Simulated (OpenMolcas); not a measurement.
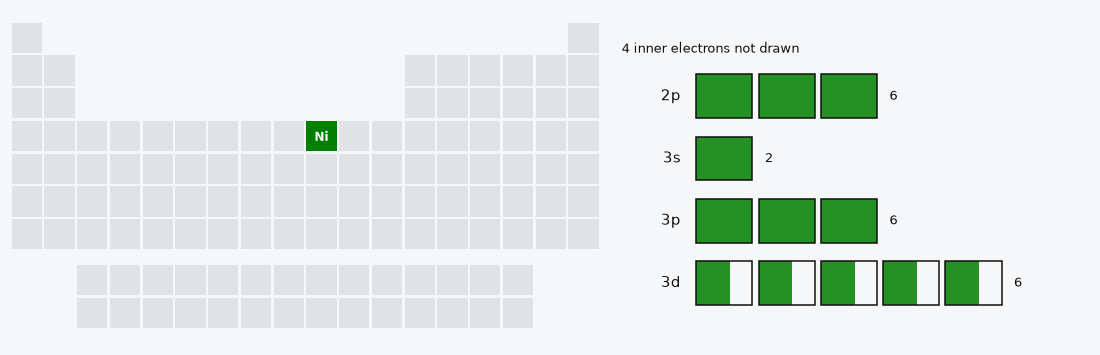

Left, the place of nickel in the periodic table; right, the outer shells of the leading configuration of the lowest level: a box for each of the 2l + 1 orbitals, shaded by the share of the shell that is filled, with the electron count at the right.

Multiconfigurational calculation: Ni⁴⁺ (part 1 of 2)

Ni⁴⁺, among 6 point charges of −0.75 e at 1.76 Å, trigonal prism (D3h), axial distortion 0.99, whose field is part of the energies. Computed at this level: state-averaged CASSCF, active space 6 electrons in the shell 3d, basis ANO-RCC-VDZP, DKH2 scalar Hamiltonian, spin-orbit coupling by RASSI with atomic mean-field integrals (OpenMolcas).

Input file:
```
&GATEWAY
Coord
1

Ni 0.0 0.0 0.0
Basis=ANO-RCC-VDZP
Group=NoSym
NoMove
AngMom=0.0 0.0 0.0
AMFI
XField
6 Angstrom 0
1.320378 0.000000 1.163701 -0.750000
-0.660189 1.143481 1.163701 -0.750000
-0.660189 -1.143481 1.163701 -0.750000
1.320378 0.000000 -1.163701 -0.750000
-0.660189 1.143481 -1.163701 -0.750000
-0.660189 -1.143481 -1.163701 -0.750000
&SEWARD
&RASSCF
FileOrb=start.orb
Symmetry=1
Spin=5
nActEl=6 0 0
Inactive=9
Ras2=5
CIRoot=5 5 1
SDav=5
CIMx=300
Iter=120 100
PrWF=0.3
OrbListing=Nothing
MaxOrb=0
>>> COPY $Project.JobIph JOB001
&RASSCF
FileOrb=start.orb
Symmetry=1
Spin=3
nActEl=6 0 0
Inactive=9
Ras2=5
CIRoot=45 45 1
SDav=45
CIMx=300
Iter=120 100
PrWF=0.3
OrbListing=Nothing
MaxOrb=0
>>> COPY $Project.JobIph JOB002
&RASSCF
FileOrb=start.orb
Symmetry=1
Spin=1
nActEl=6 0 0
Inactive=9
Ras2=5
CIRoot=50 50 1
SDav=50
CIMx=300
Iter=120 100
PrWF=0.3
OrbListing=Nothing
MaxOrb=0
>>> COPY $Project.JobIph JOB003
&RASSI
NrOfJobIphs=3 5 45 50
1 2 3 4 5
1 2 3 4 5 6 7 8 9 10 11 12 13 14 15 16 17 18 19 20 21 22 23 24 25 26 27
28 29 30 31 32 33 34 35 36 37 38 39 40 41 42 43 44 45
1 2 3 4 5 6 7 8 9 10 11 12 13 14 15 16 17 18 19 20 21 22 23 24 25 26 27
28 29 30 31 32 33 34 35 36 37 38 39 40 41 42 43 44 45 46 47 48 49 50
IphNames
JOB001
JOB002
JOB003
EJob
SpinOrbit
DIPRint=1.0
SOCoupling=1000.0
Subsets=2
Property=9
'ANGMOM' 1 'ANGMOM' 2 'ANGMOM' 3 'MLTPL  1' 1 'MLTPL  1' 2 'MLTPL  1' 3
'AMFI' 1 'AMFI' 2 'AMFI' 3
SOProperty=3
'ANGMOM' 1 'ANGMOM' 2 'ANGMOM' 3
```

The file start.orb holds starting orbitals from an earlier step. A driver script formed the levels outside the program, from RASSI's spin-orbit matrix and the active-space energies, averaged over the components of each term or state.

Output (extracts):
```
--- SEWARD ---
Basis set label: NI.ANO-RCC...5S4P2D1F.

      Electronic valence basis set:
      ------------------
      Associated Effective Charge  28.000000 au
      Associated Actual Charge     28.000000 au
      Nuclear Model: Point charge

      Shell  nPrim  nBasis  Cartesian Spherical Contaminant
         s      21       5        X
         p      15       4        X
         d      10       2                 X
         f       6       1                 X
                  Relativistic Douglas-Kroll-Hess integrals:
                    - DKH order of Hamiltonian: 2
                    - DKH order of Properties : 0
                  Atomic mean-field integrals
--- RASSCF ---
Wave function specifications:
      -----------------------------

      Number of closed shell electrons          18
      Number of electrons in active shells       6
      Max number of holes in RAS1 space          0
      Max nr of electrons in RAS3 space          0
      Number of inactive orbitals                9
      Number of active orbitals                  5
      Number of secondary orbitals              20
      Spin quantum number                      2.0
      State symmetry                             1
Orbital specifications:
      -----------------------

      Symmetry species                           1
                                                 a
      Frozen orbitals                            0
      Inactive orbitals                          9
      Active orbitals                            5
      RAS1 orbitals                              0
      RAS2 orbitals                              5
      RAS3 orbitals                              0
      Secondary orbitals                        20
      Deleted orbitals                           0
      Number of basis functions                 34
      Number of CSFs                             5
      Number of root(s) required                 5
      Iter CI   SX   CI       RASSCF       Energy    max ROT     max BLB   max BLB  Level Ln srch  Step   QN
          iter iter root      energy       change     param      element    value   shift minimum  type update
 Nr of preliminary CI iterations:   1
      Total energies have been shifted. Add                -1000.00 au
        1   1    7    0  -519.52369578    0.00E+00  -2.07E-01*  11  24 1  8.58E-01*  0.00   0.00    SX    NO
        2   1    6    0  -520.36767431   -8.44E-01* -3.76E-02    7  20 1  4.09E-01*  0.00   0.00    SX    NO
        3   1    6    0  -520.40382728   -3.62E-02* -3.24E-02    9  22 1 -9.91E-02*  0.00   0.00    SX    NO
        4   1    6    0  -520.41121548   -7.39E-03* -1.75E-02    7  20 1  7.46E-02*  0.00   0.00    SX    NO
        5   1    6    0  -520.41347824   -2.26E-03* -6.46E-03    9  22 1 -4.15E-02*  0.00   0.63    QN   YES
        6   1    5    0  -520.41473728   -1.26E-03* -2.92E-04    9  22 1 -1.17E-03*  0.00   1.04    QN   YES
        7   1    3    0  -520.41473913   -1.85E-06*  4.04E-06    7  20 1  5.60E-05   0.00   1.00    QN   YES
        8   1    3    0  -520.41473913   -1.26E-09  -5.69E-07    7  20 1  6.84E-06   0.00   1.15    QN   YES
      Convergence after  8 iterations
        9   1    3    0  -520.41473913   -1.98E-11  -5.69E-07    8  10 1 -1.29E-07   0.00   1.15    QN   YES
      Natural orbitals and occupation numbers for root  1
      sym 1:   2.000000   1.000000   1.000000   1.000000   1.000000
      Natural orbitals and occupation numbers for root  2
      sym 1:   1.000000   1.000000   2.000000   1.000000   1.000000
      Natural orbitals and occupation numbers for root  3
      sym 1:   1.000000   1.000000   2.000000   1.000000   1.000000
::    RASSCF root number  1 Total energy:  -1520.42056800
::    RASSCF root number  2 Total energy:  -1520.42056800
::    RASSCF root number  3 Total energy:  -1520.41271711
::    RASSCF root number  4 Total energy:  -1520.40992126
::    RASSCF root number  5 Total energy:  -1520.40992126
--- RASSCF ---
Wave function specifications:
      -----------------------------

      Number of closed shell electrons          18
      Number of electrons in active shells       6
      Max number of holes in RAS1 space          0
      Max nr of electrons in RAS3 space          0
      Number of inactive orbitals                9
      Number of active orbitals                  5
      Number of secondary orbitals              20
      Spin quantum number                      1.0
      State symmetry                             1
Orbital specifications:
      -----------------------

      Symmetry species                           1
                                                 a
      Frozen orbitals                            0
      Inactive orbitals                          9
      Active orbitals                            5
      RAS1 orbitals                              0
      RAS2 orbitals                              5
      RAS3 orbitals                              0
      Secondary orbitals                        20
      Deleted orbitals                           0
      Number of basis functions                 34
      Number of CSFs                            45
      Number of root(s) required                45
      Iter CI   SX   CI       RASSCF       Energy    max ROT     max BLB   max BLB  Level Ln srch  Step   QN
          iter iter root      energy       change     param      element    value   shift minimum  type update
 Nr of preliminary CI iterations:   1
      Total energies have been shifted. Add                -1000.00 au
        1   1    6    0  -520.21126183    0.00E+00  -8.94E-03   11  24 1 -2.39E-02*  0.00   0.00    SX    NO
        2   1    5    0  -520.21189706   -6.35E-04* -3.65E-03    9  22 1 -1.89E-02*  0.00   0.00    SX    NO
        3   1    5    0  -520.21201527   -1.18E-04* -2.39E-03    9  22 1  8.98E-03*  0.00   0.00    SX    NO
        4   1    5    0  -520.21205525   -4.00E-05* -1.40E-03    9  22 1 -5.65E-03*  0.00   0.00    SX    NO
        5   1    5    0  -520.21206953   -1.43E-05* -5.23E-04    9  22 1  3.34E-03*  0.00   0.63    QN   YES
        6   1    3    0  -520.21207741   -7.88E-06*  1.09E-06   11  24 1 -4.35E-06   0.00   1.00    QN   YES
        7   1    2    0  -520.21207741   -2.96E-11   2.65E-08    7  20 1 -2.32E-07   0.00   1.01    QN   YES
      Convergence after  7 iterations
        8   1    2    0  -520.21207741    2.27E-12   2.65E-08    8  21 1 -3.26E-08   0.00   1.01    QN   YES
      Natural orbitals and occupation numbers for root  1
      sym 1:   0.840257   1.351746   1.615994   0.840258   1.351746
      Natural orbitals and occupation numbers for root  2
      sym 1:   0.840228   1.351736   1.616073   0.840228   1.351736
      Natural orbitals and occupation numbers for root  3
      sym 1:   1.710111   1.081383   1.167574   1.080681   0.960252
::    RASSCF root number  1 Total energy:  -1520.28565580
::    RASSCF root number  2 Total energy:  -1520.28565486
::    RASSCF root number  3 Total energy:  -1520.28444005
::    RASSCF root number  4 Total energy:  -1520.28444005
::    RASSCF root number  5 Total energy:  -1520.28399289
::    RASSCF root number  6 Total energy:  -1520.28399289
::    RASSCF root number  7 Total energy:  -1520.28373004
::    RASSCF root number  8 Total energy:  -1520.28373004
::    RASSCF root number  9 Total energy:  -1520.28320607
::    RASSCF root number 10 Total energy:  -1520.27833014
::    RASSCF root number 11 Total energy:  -1520.27833014
::    RASSCF root number 12 Total energy:  -1520.26879213
::    RASSCF root number 13 Total energy:  -1520.26879213
::    RASSCF root number 14 Total energy:  -1520.26739758
::    RASSCF root number 15 Total energy:  -1520.26435715
::    RASSCF root number 16 Total energy:  -1520.26435715
::    RASSCF root number 17 Total energy:  -1520.26304907
::    RASSCF root number 18 Total energy:  -1520.26304413
::    RASSCF root number 19 Total energy:  -1520.26040668
::    RASSCF root number 20 Total energy:  -1520.26030768
::    RASSCF root number 21 Total energy:  -1520.26030768
::    RASSCF root number 22 Total energy:  -1520.24971321
::    RASSCF root number 23 Total energy:  -1520.24971321
::    RASSCF root number 24 Total energy:  -1520.24935226
::    RASSCF root number 25 Total energy:  -1520.24821710
::    RASSCF root number 26 Total energy:  -1520.24821710
::    RASSCF root number 27 Total energy:  -1520.24653431
::    RASSCF root number 28 Total energy:  -1520.24653431
::    RASSCF root number 29 Total energy:  -1520.24536215
::    RASSCF root number 30 Total energy:  -1520.24535685
--- RASSCF ---
Wave function specifications:
      -----------------------------

      Number of closed shell electrons          18
      Number of electrons in active shells       6
      Max number of holes in RAS1 space          0
      Max nr of electrons in RAS3 space          0
      Number of inactive orbitals                9
      Number of active orbitals                  5
      Number of secondary orbitals              20
      Spin quantum number                      0.0
      State symmetry                             1
Orbital specifications:
      -----------------------

      Symmetry species                           1
                                                 a
      Frozen orbitals                            0
      Inactive orbitals                          9
      Active orbitals                            5
      RAS1 orbitals                              0
      RAS2 orbitals                              5
      RAS3 orbitals                              0
      Secondary orbitals                        20
      Deleted orbitals                           0
      Number of basis functions                 34
      Number of CSFs                            50
      Number of root(s) required                50
      Iter CI   SX   CI       RASSCF       Energy    max ROT     max BLB   max BLB  Level Ln srch  Step   QN
          iter iter root      energy       change     param      element    value   shift minimum  type update
 Nr of preliminary CI iterations:   1
      Total energies have been shifted. Add                -1000.00 au
        1   1    5    0  -520.11115455    0.00E+00  -4.18E-03   14  27 1 -1.10E-02*  0.00   0.00    SX    NO
        2   1    5    0  -520.11131338   -1.59E-04* -1.71E-03    9  22 1 -9.50E-03*  0.00   0.00    SX    NO
        3   1    5    0  -520.11134294   -2.96E-05* -1.13E-03    9  22 1  4.51E-03*  0.00   0.00    SX    NO
        4   1    5    0  -520.11135302   -1.01E-05* -6.60E-04    9  22 1 -2.85E-03*  0.00   0.00    SX    NO
        5   1    5    0  -520.11135663   -3.61E-06* -2.48E-04    9  22 1  1.68E-03*  0.00   0.63    QN   YES
        6   1    2    0  -520.11135864   -2.01E-06* -3.41E-07   14  27 1 -1.26E-06   0.00   1.00    QN   YES
        7   1    2    0  -520.11135864   -5.68E-12   1.89E-08    8  21 1 -1.62E-07   0.00   1.01    QN   YES
      Convergence after  7 iterations
        8   1    2    0  -520.11135864    1.36E-12   1.89E-08    9  22 1 -1.46E-08   0.00   1.01    QN   YES
      Natural orbitals and occupation numbers for root  1
      sym 1:   0.736259   1.498409   1.530665   0.736258   1.498409
      Natural orbitals and occupation numbers for root  2
      sym 1:   0.965511   1.460989   1.787964   0.728670   1.056866
      Natural orbitals and occupation numbers for root  3
      sym 1:   0.728670   1.787986   0.965511   1.056884   1.460948
::    RASSCF root number  1 Total energy:  -1520.22283615
::    RASSCF root number  2 Total energy:  -1520.22190463
::    RASSCF root number  3 Total energy:  -1520.22190463
::    RASSCF root number  4 Total energy:  -1520.21969180
::    RASSCF root number  5 Total energy:  -1520.21969180
::    RASSCF root number  6 Total energy:  -1520.21789291
::    RASSCF root number  7 Total energy:  -1520.21789216
::    RASSCF root number  8 Total energy:  -1520.21548314
::    RASSCF root number  9 Total energy:  -1520.21548314
::    RASSCF root number 10 Total energy:  -1520.21433940
::    RASSCF root number 11 Total energy:  -1520.21433940
::    RASSCF root number 12 Total energy:  -1520.21210961
::    RASSCF root number 13 Total energy:  -1520.21210961
::    RASSCF root number 14 Total energy:  -1520.20810834
::    RASSCF root number 15 Total energy:  -1520.20810827
::    RASSCF root number 16 Total energy:  -1520.20662320
::    RASSCF root number 17 Total energy:  -1520.20662320
::    RASSCF root number 18 Total energy:  -1520.20432332
::    RASSCF root number 19 Total energy:  -1520.20432332
::    RASSCF root number 20 Total energy:  -1520.20322516
::    RASSCF root number 21 Total energy:  -1520.20322516
::    RASSCF root number 22 Total energy:  -1520.20215637
::    RASSCF root number 23 Total energy:  -1520.17266152
::    RASSCF root number 24 Total energy:  -1520.15856267
::    RASSCF root number 25 Total energy:  -1520.15370556
::    RASSCF root number 26 Total energy:  -1520.15370556
::    RASSCF root number 27 Total energy:  -1520.15211331
::    RASSCF root number 28 Total energy:  -1520.15211331
::    RASSCF root number 29 Total energy:  -1520.11883694
::    RASSCF root number 30 Total energy:  -1520.11728755
```

(Continued in part 2.) Outcome of the run: converged.

Run time: the OpenMolcas run behind this needed 35 s of wall time on one thread (processor not recorded).
